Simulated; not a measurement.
# CaC₂: p-type power factor against doping

CaC₂ (space group I4/mmm, No. 139); a = 3.820 Å and c = 6.338 Å, at 300 K. The bands were computed in the unnamed code with PBEsol on 16 × 16 × 16 k-points. The Boltzmann equation is solved for rigid bands with a constant relaxation time τ. The cell was relaxed with the same functional.

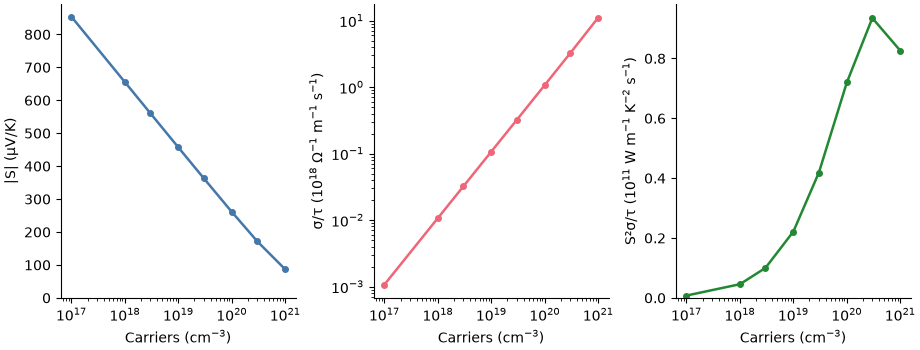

|S| falls with doping while the conductivity rises, so their combination S²σ has a best doping. Of the dopings shown, 3 × 10²⁰ cm⁻³ gives the largest S²σ/τ, 9.35 × 10¹⁰ W m⁻¹ K⁻² s⁻¹, with |S| = 172 µV/K. To turn this into a power factor one needs τ, which these bands don't give: with τ = 10 fs it would be 9.4 µW cm⁻¹ K⁻². Dopants may not dissolve in such amounts. Whether CaC₂ takes this structure at room conditions isn't tested here.

Measured cost of this study's runs, whether or not they are used above (unnamed code, PBEsol, CaC2, 3 atoms, cutoff 420 eV), all on 4 threads of Arm Neoverse V1, shared host:

| run | k-mesh | dense mesh | runs | wall time |
| --- | --- | --- | --- | --- |
| SCF | 6×6×6 | – | 1 | 0.56 s |
| cell relaxation | 10×10×10 | – | 2 | 4.5 to 7.5 s each |
| SCF, dense-mesh levels and bands, from a saved state | 10×10×10 | 16×16×16 | 1 | 3.8 s |
| SCF and states at listed k-points, from a saved state | 10×10×10 | – | 3 | 1.6 to 2.5 s each |

Each time is that of one step. Some steps read the files of earlier runs, which need not all be listed here.
